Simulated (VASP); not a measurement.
# ZrRe₂: density of states

ZrRe₂, hexagonal, space group P6₃/mmc (No. 194); a = 5.264 Å and c = 8.628 Å. Calculated in VASP with the r²SCAN+rVV10 functional (9 × 9 × 5 k-points). Zero is the Fermi level.

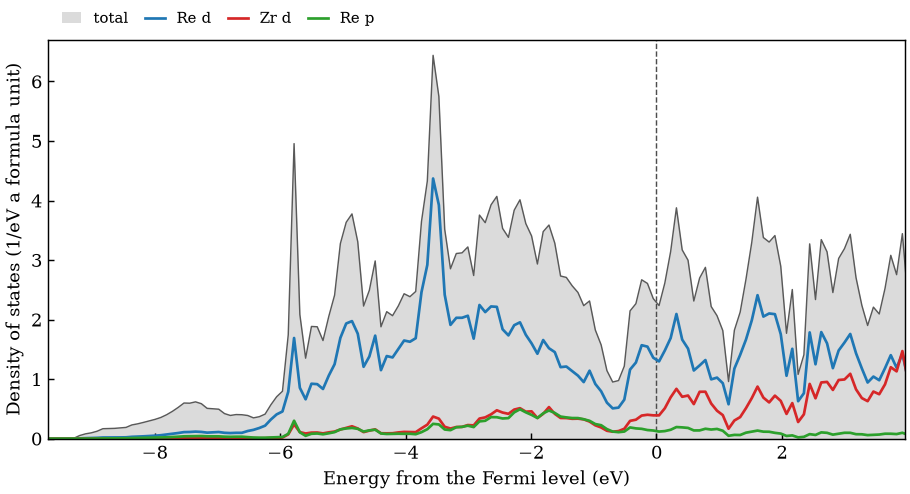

The density of states at the Fermi level is 2.3 per eV and formula unit; within 0.3 eV of it the states are mostly Re d (about 55 %), then Zr d (20 %). From about −9.2 eV up to zero the filled states follow one another without a break and hold 18 electrons a formula unit; taken together they are mostly Re d (about 55 %). The run's other 8 electrons a formula unit lie deeper. The curves by orbital and the shares of the total count only what lies inside spheres round the atoms; the rest lies between them. The run leaves out spin–orbit coupling, which for Re splits and shifts bands noticeably.

Run time: 6 min on 8 MPI ranks of AMD EPYC 9R14 (Zen 4), shared host (VASP, SCF and DOS, r2SCAN+rVV10, ZrRe2, 12 atoms, k-mesh 9×9×5, cutoff 400 eV).
